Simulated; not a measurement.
Field-gradient calculation of CaSe

System: CaSe (2 atoms in the cell).
Method: DFT, PBE, PAW with the program's default frozen-core files, scalar-relativistic, no spin polarisation.

The structure derives from an entry of the Crystallography Open Database. It belongs to a series of runs on one base structure; here: atom 1 (Ca) moved by [0.141421, 0.141421, 0.0] Å, PAW files. Figures and captions count atoms from 1; the log counts them from 0 in places.

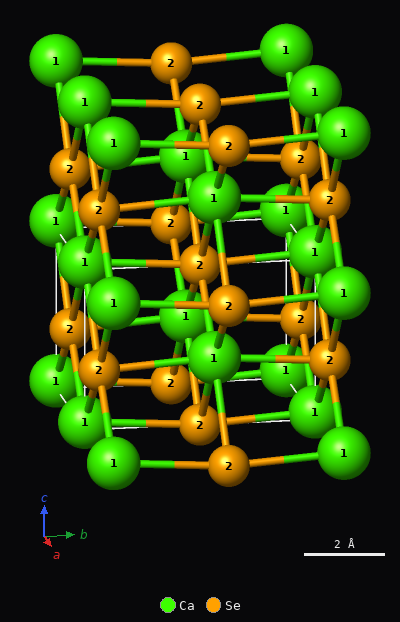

Fig. 1: The structure as given in the input (ball-and-stick view of the cell 2 times as large as that of the calculation, set on its symmetry axes, repeated 2 × 1 × 2, seen slightly off an axis; atoms are numbered from 1 in the order of the input). An atom can appear more than once, as a periodic image.

### Summary

| quantity | value |
| --- | --- |
| outcome | converged |
| space group (tolerance 0.01 Å) | Imm2 (44) |
| electrons treated | 26 |
| free energy | −7289.9354 eV |
| Fermi energy | 8.135 eV |
| gap on the k-point mesh | 2.23 eV |
| pressure | 1.88 GPa |
| field gradient V_zz (10²¹ V/m²) | Ca −0.35, Se 0.64 |
| largest force (length of the vector) | 0.642 eV/Å |
| hardware | 1 thread of Arm Neoverse V1, 24 GiB of memory available, shared host |
| wall time | 9.4 s |
| peak memory | 0.39 GiB |

### Input
```yaml
crystal:
  lattice:
    - [0.0, 2.956, 2.956]
    - [2.956, 0.0, 2.956]
    - [2.956, 2.956, 0.0]
  atoms:
    - { symbol: Ca, position: [0.0, 0.0, 0.0478420162] }
    - { symbol: Se, position: [0.5, 0.5, 0.5] }
kpoints:
  mp_grid: { grid: [7, 7, 7] }
scf:
  occupations: { method: fermi_dirac, width: 0.02 }
hamiltonian:
  xc: pbe
  pseudopotentials: { kind: paw }
output:
  forces: true
  stress: true
  eigenvalues: true
  efg: { contact_densities: true }
  write_density: true
  write_potential: true
  elf: true
  volumetric_format: npy
```

Launched with:
```bash
dft run input.yaml --threads 1 --pin off --max-ram 2048MiB --backend cpu --events-out ev --progress --plain --runs-dir out
```

### Output
```
Engine: dft, aarch64-unknown-linux-gnu
Pseudopotentials: kind: paw
Pseudopotential: Ca, paw, valence charge 10, recommended cutoff 420 eV (normal), Ca.paw
Pseudopotential: Se, paw, valence charge 16, recommended cutoff 420 eV (normal), Se.paw
Functional definition: PBE
  parameter kappa = 0.804
  parameter beta = 0.06672455060314922
  exchange = pbe_x(kappa = kappa, mu = beta*pi^2/3)
  correlation = pbe_c(beta = beta)
Crystal: 2 atoms, lattice volume = 51.659 Å³
Basis set: ecut = 420 eV, 965 PW (Γ), exchange–correlation on 60×60×60 points (8 copies of the dense FFT grid, shifted against one another)
Bands: 17, of which v1, the nominal top of the filled ones, is band 13 counted from 1 (12 counted from 0)
Symmetry: 4 space group operations
Space group: Imm2 (ITA 44), of the structure as read, at distance tolerance 3.7e-5 Å
k-points: 64 of 343 (time reversal used)
Non-local potential: Ca, projectors of the file, l = 0: 3, l = 1: 2, l = 2: 2
Non-local potential: Se, projectors of the file, l = 0: 2, l = 1: 2, l = 2: 3, l = 3: 1
PAW form: soft (Blöchl's): semilocal exchange-correlation on the pseudo side does not see the compensation charge
PAW one-centre angular grid: Ca, 110 points (default); XC on 64 Gauss nodes
PAW one-centre angular grid: Se, 590 points (default); XC on 64 Gauss nodes
Initial density: superposition of atomic densities (neutral atoms: chi_scale 0, normalization atom), corrected by the library's trained network
Initial wavefunctions: pseudopotential atomic-orbital guess
Functional: x = pbe(κ = 0.804, μ = 0.2195149727645171), c = pbe(β = 0.06672455060314922)
SCF iter   1: F=—  HF=-7289.935408 eV  |F-HF|=—  |Δ(HF+E_count)|=         —  Δρ=5.62e-4  dr2=1.84e-4  ethr=1.77e-3  ⟨swp⟩=7.5  Hψ=6571  notcnv=0
preconditioner: auto → none  [insulator: Δε(μ)=2.221 eV  Ē_g=8.904 eV  σ=0.020 eV  W_gap=1.00  n_scr=14 (ndim 8)  ℏωp=14.6 eV  f_vac=0.000  D(μ)=0.00/eV (n_scr^D=0)  ε∞_Penn≈3.7]
SCF iter   2: F=—  HF=-7289.935375 eV  |F-HF|=—  |Δ(HF+E_count)|=   3.29e-5  Δρ=3.21e-4  dr2=9.10e-5  ethr=7.09e-7  ⟨swp⟩=2.1  Hψ=2535  notcnv=0
SCF iter   3: F=—  HF=-7289.935382 eV  |F-HF|=—  |Δ(HF+E_count)|=   6.66e-6  Δρ=1.55e-4  dr2=1.19e-5  ethr=3.50e-7  ⟨swp⟩=3.0  Hψ=1919  notcnv=0
SCF iter   4: F=—  HF=-7289.935383 eV  |F-HF|=—  |Δ(HF+E_count)|=   1.41e-6  Δρ=5.90e-5  dr2=1.27e-6  ethr=4.58e-8  ⟨swp⟩=2.8  Hψ=1826  notcnv=0
SCF iter   5: F=—  HF=-7289.935385 eV  |F-HF|=—  |Δ(HF+E_count)|=   1.86e-6  Δρ=1.55e-5  dr2=1.81e-7  ethr=4.89e-9  ⟨swp⟩=2.1  Hψ=1363  notcnv=0
SCF iter   6: F=-7289.935385 eV  HF=-7289.935385 eV  |F-HF|=1.60e-8  |Δ(HF+E_count)|=   2.91e-8  Δρ=4.05e-6  dr2=1.65e-8  ethr=3.85e-10  ⟨swp⟩=9.0  Hψ=8702  notcnv=0
SCF 1 converged in 6 iterations: F = -7289.935385 eV  dr2 = 1.65e-8
  Residual-converged pass: ⟨swp⟩=1.0  Hψ=1344  notcnv=0  max |occ|·‖R‖ = 7.0e-9 eV (tolerance 1.0e-8 eV)  dr2=1.65e-8  dr2_onsite=4.17e-9  max |Δocc| = 0.0e0
  greatest PAW one-centre occupation: 1.000 electrons in one spin orbital (limit 2), on the Se atom at site 1 (counted from 0), in its partial waves of l = 2
```

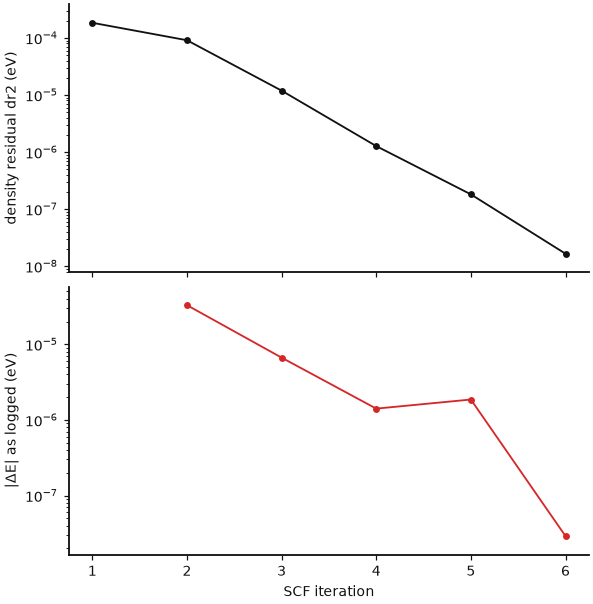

Fig. 2: Convergence of the self-consistent field: density residual dr2 and size of the energy change against the SCF iteration. The residual falls at every step.

```
SCF converged after 6 iterations
Free energy (F): -7289.935385 eV
Harris-Foulkes:  -7289.935385 eV  (|F-HF|=1.60e-8)
Internal energy: -7289.935385 eV  (E = F + TS)
E sigma→0 (E₀):  -7289.935385 eV
Fermi energy:    8.134747 eV
--- Per-component energies (eV) ---
  E_band       = -510.326109
  E_kinetic    = 399.088855
  E_local      = -3209.444315  (includes V_loc(G=0)·N_el)
  E_nonlocal   = -533.248487
  E_hartree    = 1474.754182
  E_xc         = -243.395514
  E_vxc        = -271.957547  (∫ρ·V_xc dr)
  E_paw        = -2768.977739  (= ΣΔE_a)
  E_vpaw       = 155.731079  (= ΣTr[D̂ρ^β])
  E_aug_tail   = -0.000595  (compensation charges beyond the density's cutoff)
  E_ewald      = -2408.711772
  E_smearing   = -0.000000  (= −TS)
  E_closure    = 0.000000  (closes the sum)
  Σ components = -7289.935385   (vs F -7289.935385, Δ=0.00e0)
--- Forces (eV/Å), atoms counted from 1 ---
  atom   1  Ca    -0.45368633    -0.45368633     0.00000000
  atom   2  Se     0.45365659     0.45365659     0.00000000
  max |Σ_I F_I| component: 2.97e-5 eV/Å
--- Stress (GPa, compression-positive) ---
        2.329316      -0.318915       0.000000
       -0.318915       2.329316       0.000000
       -0.000000       0.000000       0.995969
  P = ⅓ Tr σ = 1.8849 GPa (18.849 kbar)
--- PAW observables at the nuclei: V_zz in 10²¹ V/m², potentials from the cell's mean, atoms counted from 1 ---
  atom   1  Ca V_zz =    -0.348029   η = 0.2011   by run symmetry: allowed
            electrostatic potential = -2214.181181 V   contact ρ = 41253.774270 e/Å³
  atom   2  Se V_zz =    +0.642276   η = 0.9098   by run symmetry: allowed
            electrostatic potential = -4710.148831 V   contact ρ = 262868.835683 e/Å³
--- Band table (eV; the first three rows and the last of 64) ---
  k-point 0: bands = ["-38.7656", "-38.7643", "-38.7602", "-38.7593", "-38.7586", "-32.6338", "-13.6359", "-13.6314", "-13.6288", "-4.7131", "7.0034", "7.0183", "7.0280", "10.4351", "10.8022", "10.9087", "10.9470"]
  k-point 1: bands = ["-38.7656", "-38.7643", "-38.7602", "-38.7593", "-38.7585", "-32.6325", "-13.6564", "-13.6329", "-13.6319", "-4.5946", "6.1044", "6.7244", "6.7644", "10.7295", "11.0565", "11.1121", "11.6286"]
  k-point 2: bands = ["-38.7656", "-38.7643", "-38.7602", "-38.7593", "-38.7585", "-32.6296", "-13.7050", "-13.6362", "-13.6354", "-4.3116", "4.7669", "6.2312", "6.2684", "10.8992", "11.6944", "11.7204", "13.0690"]
  k-point 63: bands = ["-38.7658", "-38.7642", "-38.7600", "-38.7591", "-38.7586", "-32.6244", "-13.7072", "-13.6777", "-13.6652", "-4.1019", "4.6547", "5.6097", "6.0902", "9.6743", "12.4703", "12.6979", "13.0273"]
```

### File v_z.tsv
```
# z_ang	v_es[eV]	v_tot[eV]
# format = dft-planar-average/11
# xc	pbe
# density_cutoff_ev	1680
# datasets	Ca=:simpson_from_first_knot:soft	Se=:simpson_from_first_knot:soft
# lattice	0.000000000	2.956000000	2.956000000
# lattice	2.956000000	0.000000000	2.956000000
# lattice	2.956000000	2.956000000	0.000000000
# sites	2
# site	20	0.141421000	0.141421000	0.000000000
# site	34	2.956000000	2.956000000	2.956000000
0.000000	1.445208e0	-7.753183e0
0.139347	1.030143e0	-8.330554e0
0.278694	1.024287e0	-8.444039e0
0.418042	1.413840e0	-8.105846e0
0.557389	2.127693e0	-7.391549e0
0.696736	3.040443e0	-6.431609e0
0.836083	3.952901e0	-5.443500e0
0.975430	4.609770e0	-4.711121e0
1.114777	4.934585e0	-4.334503e0
1.254125	5.085693e0	-4.179300e0
1.393472	5.224793e0	-4.112500e0
1.532819	5.398724e0	-4.094390e0
1.672166	5.596303e0	-4.095748e0
1.811513	5.786280e0	-4.093546e0
1.950860	5.946893e0	-4.075604e0
2.090208	6.071018e0	-4.007739e0
2.229555	6.157540e0	-3.856399e0
2.368902	6.214250e0	-3.621196e0
2.508249	6.256365e0	-3.302000e0
2.647596	6.315139e0	-2.899710e0
2.786944	6.451294e0	-2.428408e0
2.926291	6.727376e0	-1.869068e0
3.065638	7.108027e0	-1.251829e0
3.204985	7.368938e0	-8.222645e-1
3.344332	7.219034e0	-9.148870e-1
3.483679	6.592634e0	-1.603025e0
3.623027	5.627690e0	-2.715595e0
3.762374	4.471778e0	-4.067940e0
3.901721	3.283062e0	-5.480702e0
4.041068	2.227744e0	-6.765042e0
```

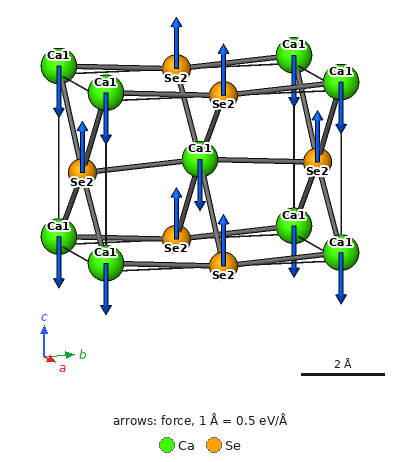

Fig. 3: Forces on the atoms as blue arrows (ball-and-stick view of the cell 2 times as large as that of the calculation, set on its symmetry axes, seen slightly off an axis; atoms are numbered from 1 in the order of the input). The largest act on Ca1 (0.64 eV/Å); Se2 (0.64 eV/Å). The geometry is not a stationary point of this energy.

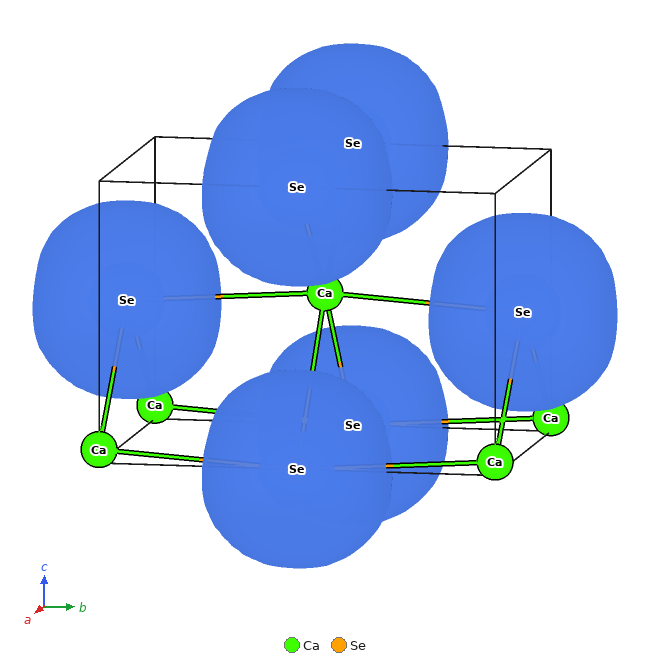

Fig. 4: Isosurface of the ELF at 0.65 (blue), seen slightly off an axis. Core shells and regions of very low density are left out. Sticks mark near contacts. The outline is the cell set on symmetry axes. Along the contacts the grid gives the following. Core electrons are frozen (PAW), so the fields are smoothed inside the atomic spheres.

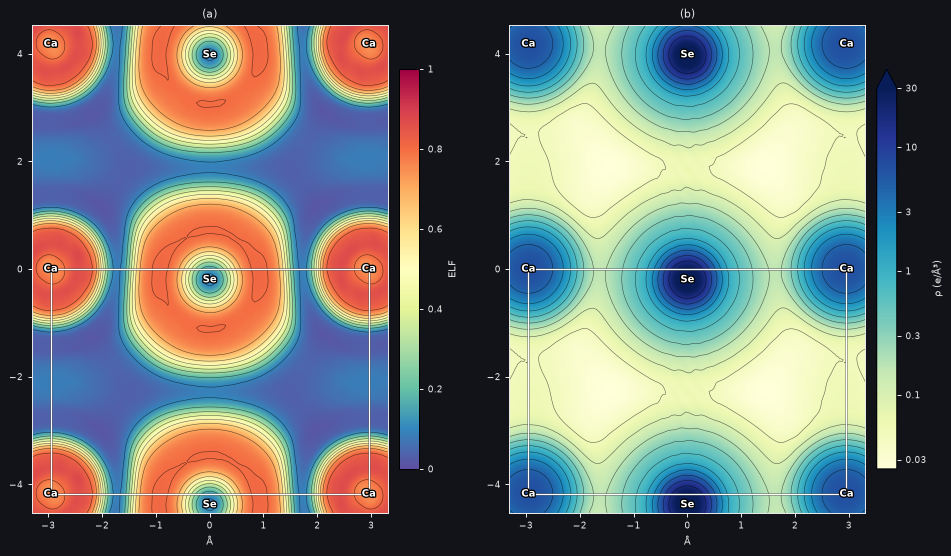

Fig. 5: (a) electron localisation function; (b) valence electron density on the (100) plane of the conventional cell. Atoms in the plane: Ca and Se. Ca–Se (2.96 Å): the density is about 0.19 e/Å³ at the midpoint, with its minimum of 0.16 e/Å³ about 1.3 Å from Ca; the ELF is about 0.35 at the midpoint, which marks two separate closed shells. Away from the nuclei the density in this plane falls to 0.03 e/Å³ at its lowest. The strong features right at Ca lie inside the PAW spheres (semicore, d or f shells) and say nothing about bonding.
